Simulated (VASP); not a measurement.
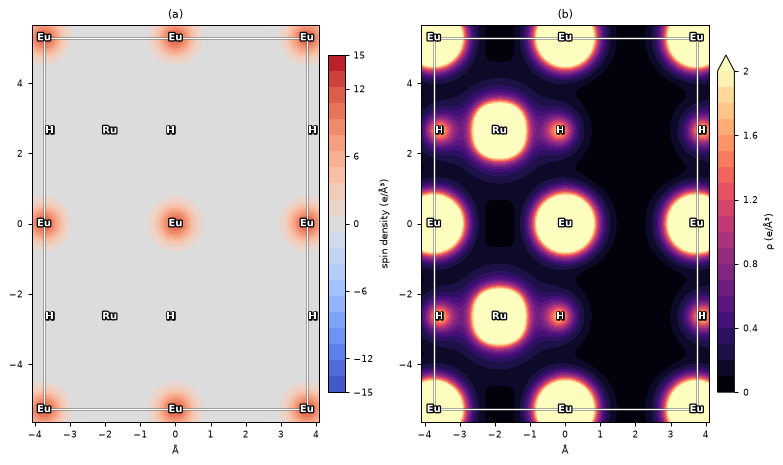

Figure. Eu2H6Ru. (a) magnetisation density (up minus down); (b) valence charge density (pseudo) on the (101) plane of the conventional cell.

Space group Fm-3m; a structure from a database of computed crystals, not necessarily the ambient phase; spin-polarised.

These are results of VASP, VASP Kohn-Sham DFT of a periodic cell, PBE, VASP PAW PBE potentials, recommended, not measurements.

In a PAW calculation such maps are meaningful between the atoms, not at the nuclei.

Describe what can be read from this map.

Answer.
- The section cuts through Eu, Ru and H sites.
- Ru–H (1.72 Å): the density is about 1.1 e/Å³ at the midpoint.
- Eu–H (2.65 Å): ρ is about 0.19 e/Å³ halfway.
- Between the atoms the lowest density in this plane is 0.02 e/Å³.
- The spin density sits on Eu: +6.6 μB (×8) in one cell of 36 atoms: parallel moments (a ferromagnetic arrangement) in this solution. The cell of the calculation (9 atoms) carries 14.0 μB of net spin moment.

Run time: the PBE single point behind this (9 atoms in its input) took 14 min on one MPI rank of Intel Xeon Platinum 8488C (Sapphire Rapids). The host was shared with other jobs.
